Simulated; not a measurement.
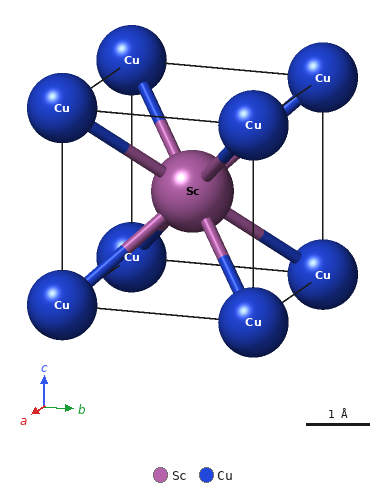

Fig. 1: The starting structure (ball-and-stick view of the cell of the calculation, seen slightly off an axis). An atom can appear more than once, as a periodic image. Near neighbours in the periodic cell (some may lie outside the picture): Sc has 8 Cu at 2.82 Å; Cu has 8 Sc at 2.82 Å.

# Run report: ScCu, geometry relaxation (part 1 of 2)

System: ScCu (2 atoms in the cell).
Method: DFT LDA, scalar-relativistic, plane waves, PAW, no spin polarisation.

The structure derives from an entry of the Crystallography Open Database.

Input:
```yaml
crystal:
  lattice:
    - [3.256, 0.0, 0.0]
    - [0.0, 3.256, 0.0]
    - [0.0, 0.0, 3.256]
  atoms:
    - { symbol: Sc, position: [0.5, 0.5, 0.5] }
    - { symbol: Cu, position: [0.0, 0.0, 0.0] }
basis:
  ecutwfc: 420
kpoints:
  mp_grid: { grid: [14, 14, 14] }
hamiltonian:
  xc: lda
scf:
  occupations: { method: gaussian, width: 0.1 }
output:
  forces: true
  stress: true
  eigenvalues: true
relax:
  adjacent_minimum: "off"
  f_tol: 0.005
  max_steps: 80
  cell: { stress_tol: 0.05 }
```

Launched with:
```bash
dft run input.yaml --threads 1 --pin off --max-ram 3072MiB --backend cpu --events-out ev --progress --plain --runs-dir out
```

The program's output:
```
Engine: dft, aarch64-unknown-linux-gnu
Pseudopotentials: kind: paw
Pseudopotential: Sc, paw, valence charge 11, recommended cutoff 420 eV (normal), Sc.paw
Pseudopotential: Cu, paw, valence charge 19, recommended cutoff 420 eV (normal), Cu.paw
Functional definition: SPW92
  exchange = slater_x
  correlation = pw_c
Crystal: 2 atoms, lattice volume = 34.519 Å³
Basis set: ecut = 420 eV, 691 PW (Γ)
Bands: 19, of which v1, the nominal top of the filled ones, is band 15 counted from 1 (14 counted from 0)
Symmetry: 48 space group operations
Space group: Pm-3m (ITA 221), of the structure as read, at distance tolerance 3.3e-5 Å
k-points: 120 of 2744
Non-local potential: Sc, projectors of the file, l = 0: 3, l = 1: 2, l = 2: 3, l = 3: 1
Non-local potential: Cu, projectors of the file, l = 0: 3, l = 1: 2, l = 2: 3, l = 3: 1
PAW form: soft (Blöchl's): semilocal exchange-correlation on the pseudo side does not see the compensation charge
PAW frozen core: Sc, regenerated for the run's functional, and the local potential with it (the file was generated under x = pbe(κ = 0.804, μ = 0.2195149727645171), c = pbe(β = 0.06672455060314922))
PAW frozen core: Cu, regenerated for the run's functional, and the local potential with it (the file was generated under x = pbe(κ = 0.804, μ = 0.2195149727645171), c = pbe(β = 0.06672455060314922))
PAW one-centre angular grid: Sc, 590 points (default); XC on 64 Gauss nodes
PAW one-centre angular grid: Cu, 590 points (default); XC on 64 Gauss nodes
Initial density: superposition of atomic densities (neutral atoms: chi_scale 0, normalization atom), corrected by the library's trained network
Initial wavefunctions: pseudopotential atomic-orbital guess
Functional: x = slater, c = lda
SCF iter   1: F=—  HF=-8645.230322 eV  |F-HF|=—  |Δ(HF+E_count)|=         —  Δρ=1.37e-2  dr2=3.07e-2  ethr=1.77e-3  ⟨swp⟩=3.2  Hψ=8715  notcnv=0
preconditioner: auto → none  [metal: Δε(μ)=0.011 eV  Ē_g=12.290 eV  σ=0.100 eV  W_gap=0.06  n_scr=6 (ndim 8)  ℏωp=28.3 eV  f_vac=0.000  D(μ)=1.20/eV (n_scr^D=6)  sad-step TF]
SCF iter   2: F=—  HF=-8645.223597 eV  |F-HF|=—  |Δ(HF+E_count)|=   6.73e-3  Δρ=3.18e-3  dr2=4.17e-3  ethr=1.02e-4  ⟨swp⟩=2.0  Hψ=4473  notcnv=0  defer=8
SCF iter   3: F=—  HF=-8645.222626 eV  |F-HF|=—  |Δ(HF+E_count)|=   9.71e-4  Δρ=1.20e-3  dr2=3.16e-4  ethr=1.39e-5  ⟨swp⟩=2.5  Hψ=3396  notcnv=0  defer=8
SCF iter   4: F=—  HF=-8645.222575 eV  |F-HF|=—  |Δ(HF+E_count)|=   5.14e-5  Δρ=3.76e-4  dr2=1.55e-5  ethr=1.05e-6  ⟨swp⟩=2.3  Hψ=3102  notcnv=0  defer=8
SCF iter   5: F=—  HF=-8645.222575 eV  |F-HF|=—  |Δ(HF+E_count)|=   3.78e-7  Δρ=1.23e-5  dr2=5.27e-8  ethr=5.18e-8  ⟨swp⟩=1.4  Hψ=2502  notcnv=0  defer=8
SCF iter   6: F=-8645.222575 eV  HF=-8645.222575 eV  |F-HF|=2.80e-10  |Δ(HF+E_count)|=   2.52e-9  Δρ=4.18e-6  dr2=3.13e-9  ethr=1.76e-10  ⟨swp⟩=2.5  Hψ=7864  notcnv=0
the search or the solves at the SCF's close seem to have found levels that the self-consistency loop had missed (the run counts 1). By its estimate they hold under 1e-12 electrons; where the run keeps them, the occupations were computed again with them
SCF 1 converged in 6 iterations: F = -8645.222575 eV  dr2 = 3.13e-9
  greatest PAW one-centre occupation: 1.000 electrons in one spin orbital (limit 2), on the Cu atom at site 1 (counted from 0), in its partial waves of l = 0
relax step   1: F+E_penalty+E_count = -8645.22257515 eV  Δ(F+E_penalty+E_count) = +0.000e0 eV  max|allowed force component| = 2.334e-30 eV/Å  Δτ_max = 0.0000 Å  P = -7.571 GPa  Ω = 34.519 Å³  (6 SCF iters, dr2 threshold 1.00e-7 eV, accepted)
Crystal: 2 atoms, lattice volume = 30.018 Å³
Basis set: ecut = 420 eV, 587 PW (Γ)
Initial density: handed on by an earlier stage of this run
Initial wavefunctions: those handed on with the density
SCF iter   1: F=—  HF=-8645.470436 eV  |F-HF|=—  |Δ(HF+E_count)|=         —  Δρ=8.51e-2  dr2=1.80e0  ethr=3.10e-3  ⟨swp⟩=3.7  Hψ=8685  notcnv=0
preconditioner: auto → none  [metal: Δε(μ)=0.006 eV  Ē_g=12.356 eV  σ=0.100 eV  W_gap=0.04  n_scr=6 (ndim 8)  ℏωp=30.3 eV  f_vac=0.000  D(μ)=2.01/eV (n_scr^D=18)]
SCF iter   2: F=—  HF=-8645.290129 eV  |F-HF|=—  |Δ(HF+E_count)|=   1.80e-1  Δρ=1.76e-2  dr2=1.39e-1  ethr=3.10e-3  ⟨swp⟩=2.0  Hψ=3754  notcnv=0  defer=1
SCF iter   3: F=—  HF=-8645.262368 eV  |F-HF|=—  |Δ(HF+E_count)|=   2.78e-2  Δρ=1.10e-2  dr2=3.15e-2  ethr=4.64e-4  ⟨swp⟩=2.4  Hψ=3699  notcnv=0
SCF iter   4: F=—  HF=-8645.258037 eV  |F-HF|=—  |Δ(HF+E_count)|=   4.33e-3  Δρ=1.70e-3  dr2=8.15e-4  ethr=1.05e-4  ⟨swp⟩=1.6  Hψ=2554  notcnv=0
SCF iter   5: F=—  HF=-8645.257944 eV  |F-HF|=—  |Δ(HF+E_count)|=   9.23e-5  Δρ=7.85e-4  dr2=1.71e-4  ethr=2.72e-6  ⟨swp⟩=1.7  Hψ=3106  notcnv=0
SCF iter   6: F=—  HF=-8645.257918 eV  |F-HF|=—  |Δ(HF+E_count)|=   2.64e-5  Δρ=2.99e-4  dr2=2.45e-5  ethr=5.69e-7  ⟨swp⟩=1.1  Hψ=2339  notcnv=0
SCF iter   7: F=—  HF=-8645.257914 eV  |F-HF|=—  |Δ(HF+E_count)|=   3.84e-6  Δρ=5.40e-5  dr2=8.15e-7  ethr=8.16e-8  ⟨swp⟩=1.9  Hψ=2982  notcnv=0
SCF iter   8: F=-8645.257914 eV  HF=-8645.257914 eV  |F-HF|=4.23e-8  |Δ(HF+E_count)|=   1.20e-7  Δρ=1.33e-5  dr2=4.66e-8  ethr=6.67e-10  ⟨swp⟩=4.0  Hψ=6805  notcnv=0
SCF 2 converged in 8 iterations: F = -8645.257914 eV  dr2 = 4.66e-8
relax step   2: F+E_penalty+E_count = -8645.25791403 eV  Δ(F+E_penalty+E_count) = -3.534e-2 eV  max|allowed force component| = 1.275e-29 eV/Å  Δτ_max = 0.0000 Å  P = +6.886 GPa  Ω = 30.018 Å³  energy of the carried Pulay correction = +1.014e-3 eV  (8 SCF iters, dr2 threshold 2.00e-7 eV, accepted)
Crystal: 2 atoms, lattice volume = 32.006 Å³
Basis set: ecut = 420 eV, 619 PW (Γ)
iter 1 solved again at ethr=1.00e-3 eV; its pass at ethr=3.10e-3 eV (dr2=3.01e-1 eV) is discarded
SCF iter   1: F=—  HF=-8645.340116 eV  |F-HF|=—  |Δ(HF+E_count)|=         —  Δρ=3.35e-2  dr2=3.01e-1  ethr=1.00e-3  ⟨swp⟩=1.0  Hψ=11601  notcnv=0
preconditioner: auto → none  [metal: Δε(μ)=0.025 eV  Ē_g=12.744 eV  σ=0.100 eV  W_gap=0.14  n_scr=6 (ndim 8)  ℏωp=29.4 eV  f_vac=0.000  D(μ)=1.01/eV (n_scr^D=6)]
SCF iter   2: F=—  HF=-8645.297499 eV  |F-HF|=—  |Δ(HF+E_count)|=   4.26e-2  Δρ=6.92e-3  dr2=6.62e-3  ethr=1.00e-3  ⟨swp⟩=2.0  Hψ=3523  notcnv=0
SCF iter   3: F=—  HF=-8645.292960 eV  |F-HF|=—  |Δ(HF+E_count)|=   4.54e-3  Δρ=3.13e-3  dr2=3.25e-3  ethr=2.21e-5  ⟨swp⟩=2.0  Hψ=5376  notcnv=0
SCF iter   4: F=—  HF=-8645.292519 eV  |F-HF|=—  |Δ(HF+E_count)|=   4.41e-4  Δρ=8.46e-4  dr2=2.58e-4  ethr=1.08e-5  ⟨swp⟩=1.2  Hψ=2318  notcnv=0
SCF iter   5: F=—  HF=-8645.292511 eV  |F-HF|=—  |Δ(HF+E_count)|=   7.99e-6  Δρ=2.31e-4  dr2=1.74e-5  ethr=8.62e-7  ⟨swp⟩=2.1  Hψ=2733  notcnv=0
SCF iter   6: F=—  HF=-8645.292517 eV  |F-HF|=—  |Δ(HF+E_count)|=   6.20e-6  Δρ=4.60e-5  dr2=7.32e-7  ethr=5.79e-8  ⟨swp⟩=2.0  Hψ=2848  notcnv=0
SCF iter   7: F=-8645.292517 eV  HF=-8645.292517 eV  |F-HF|=1.61e-8  |Δ(HF+E_count)|=   1.05e-7  Δρ=8.66e-6  dr2=1.79e-8  ethr=6.67e-10  ⟨swp⟩=4.2  Hψ=7712  notcnv=0
SCF 3 converged in 7 iterations: F = -8645.292517 eV  dr2 = 1.79e-8
relax step   3: F+E_penalty+E_count = -8645.29251695 eV  Δ(F+E_penalty+E_count) = -3.460e-2 eV  max|allowed force component| = 1.172e-29 eV/Å  Δτ_max = 0.0000 Å  P = -0.816 GPa  Ω = 32.006 Å³  energy of the carried Pulay correction = +5.494e-4 eV  (7 SCF iters, dr2 threshold 2.00e-7 eV, accepted)
Crystal: 2 atoms, lattice volume = 31.768 Å³
iter 1 solved again at ethr=1.46e-5 eV; its pass at ethr=3.10e-3 eV (dr2=4.37e-3 eV) is discarded
SCF iter   1: F=—  HF=-8645.293830 eV  |F-HF|=—  |Δ(HF+E_count)|=         —  Δρ=4.08e-3  dr2=4.40e-3  ethr=1.46e-5  ⟨swp⟩=1.0  Hψ=9584  notcnv=0
preconditioner: auto → none  [metal: Δε(μ)=0.035 eV  Ē_g=12.529 eV  σ=0.100 eV  W_gap=0.20  n_scr=6 (ndim 8)  ℏωp=29.5 eV  f_vac=0.000  D(μ)=1.19/eV (n_scr^D=6)]
SCF iter   2: F=—  HF=-8645.293260 eV  |F-HF|=—  |Δ(HF+E_count)|=   5.70e-4  Δρ=5.03e-4  dr2=1.01e-4  ethr=1.46e-5  ⟨swp⟩=2.0  Hψ=2783  notcnv=0
SCF iter   3: F=—  HF=-8645.293201 eV  |F-HF|=—  |Δ(HF+E_count)|=   5.89e-5  Δρ=3.92e-4  dr2=4.55e-5  ethr=3.37e-7  ⟨swp⟩=3.0  Hψ=4111  notcnv=0
SCF iter   4: F=—  HF=-8645.293195 eV  |F-HF|=—  |Δ(HF+E_count)|=   6.41e-6  Δρ=4.65e-5  dr2=1.64e-7  ethr=1.52e-7  ⟨swp⟩=2.1  Hψ=2682  notcnv=0
iter 5 did not close the SCF: its close was put off for the readings that it lacked (scf_convergence_deferred on its scf_iter line)
SCF iter   5: F=-8645.293195 eV  HF=-8645.293195 eV  |F-HF|=1.98e-9  |Δ(HF+E_count)|=   2.66e-7  Δρ=8.54e-6  dr2=8.45e-9  ethr=5.48e-10  ⟨swp⟩=2.0  Hψ=4081  notcnv=0
SCF iter   6: F=-8645.293195 eV  HF=-8645.293195 eV  |F-HF|=1.46e-11  |Δ(HF+E_count)|=   6.35e-9  Δρ=5.89e-7  dr2=3.75e-11  ethr=2.82e-11  ⟨swp⟩=1.9  Hψ=6935  notcnv=0
SCF 4 converged in 6 iterations: F = -8645.293195 eV  dr2 = 3.75e-11
relax step   4: F+E_penalty+E_count = -8645.29319487 eV  Δ(F+E_penalty+E_count) = -6.779e-4 eV  max|allowed force component| = 1.545e-30 eV/Å  Δτ_max = 0.0000 Å  P = -0.020 GPa  Ω = 31.768 Å³  energy of the carried Pulay correction = +6.036e-4 eV  (6 SCF iters, dr2 threshold 2.00e-7 eV, accepted)
Initial wavefunctions: pseudopotential atomic-orbital guess (no wavefunctions were taken with the density)
iter 1 solved again at ethr=3.69e-9 eV; its pass at ethr=3.10e-3 eV (dr2=1.11e-6 eV) is discarded
SCF iter   1: F=—  HF=-8645.292633 eV  |F-HF|=—  |Δ(HF+E_count)|=         —  Δρ=1.23e-4  dr2=6.01e-7  ethr=3.69e-9  ⟨swp⟩=3.1  Hψ=15573  notcnv=0
preconditioner: auto → none  [metal: Δε(μ)=0.035 eV  Ē_g=12.552 eV  σ=0.100 eV  W_gap=0.19  n_scr=6 (ndim 8)  ℏωp=29.5 eV  f_vac=0.000  D(μ)=1.16/eV (n_scr^D=6)]
SCF iter   2: F=—  HF=-8645.292633 eV  |F-HF|=—  |Δ(HF+E_count)|=   3.06e-8  Δρ=5.41e-5  dr2=1.18e-7  ethr=2.00e-9  ⟨swp⟩=2.0  Hψ=2979  notcnv=0
SCF iter   3: F=—  HF=-8645.292633 eV  |F-HF|=—  |Δ(HF+E_count)|=   7.48e-9  Δρ=2.01e-5  dr2=4.33e-8  ethr=3.94e-10  ⟨swp⟩=2.0  Hψ=3074  notcnv=0
SCF iter   4: F=—  HF=-8645.292633 eV  |F-HF|=—  |Δ(HF+E_count)|=   9.91e-9  Δρ=7.15e-7  dr2=5.02e-11  ethr=1.44e-10  ⟨swp⟩=2.0  Hψ=3119  notcnv=0
iter 5 did not close the SCF: its close was put off for the readings that it lacked (scf_convergence_deferred on its scf_iter line)
SCF iter   5: F=-8645.292633 eV  HF=-8645.292633 eV  |F-HF|=0.00e0  |Δ(HF+E_count)|=  1.27e-11  Δρ=1.76e-7  dr2=3.24e-12  ethr=1.00e-12  ⟨swp⟩=1.4  Hψ=2404  notcnv=0
SCF iter   6: F=-8645.292633 eV  HF=-8645.292633 eV  |F-HF|=0.00e0  |Δ(HF+E_count)|=  1.82e-12  Δρ=4.01e-8  dr2=3.04e-13  ethr=1.00e-12  ⟨swp⟩=3.6  Hψ=8655  notcnv=0
SCF 5 converged in 6 iterations: F = -8645.292633 eV  dr2 = 3.04e-13
relax step   5: F+E_penalty+E_count = -8645.29263312 eV  Δ(F+E_penalty+E_count) = +5.618e-4 eV  max|allowed force component| = 3.566e-30 eV/Å  Δτ_max = 0.0000 Å  P = -0.022 GPa  Ω = 31.768 Å³  stress off target by 2.25e-2 GPa  SCF on the basis re-selected at this cell (its energy is not comparable with the rows above)  (6 SCF iters)
```

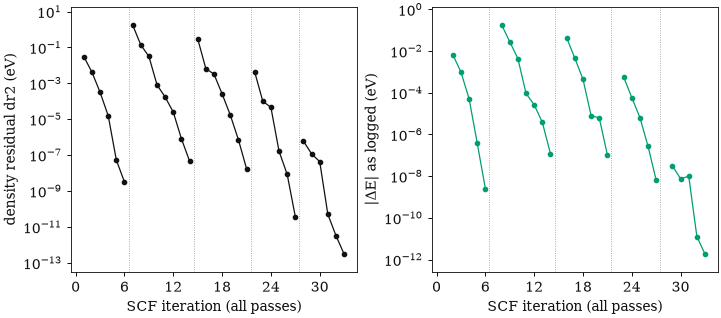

Fig. 2: Convergence of the self-consistent field: density residual dr2 and size of the energy change against the SCF iteration. The dotted lines part the SCF passes of the relaxation: geometry steps, rejected trials and re-solves on a re-selected basis. The 5 passes take 6 to 8 iterations each, 33 in all.

Time and hardware: a run of the LDA cell relaxation behind this (2 atoms in its input) took 24 s on one thread of Arm Neoverse V1, with a peak memory of 0.37 GiB. The host was shared, so the time is rough. The program was a development build.
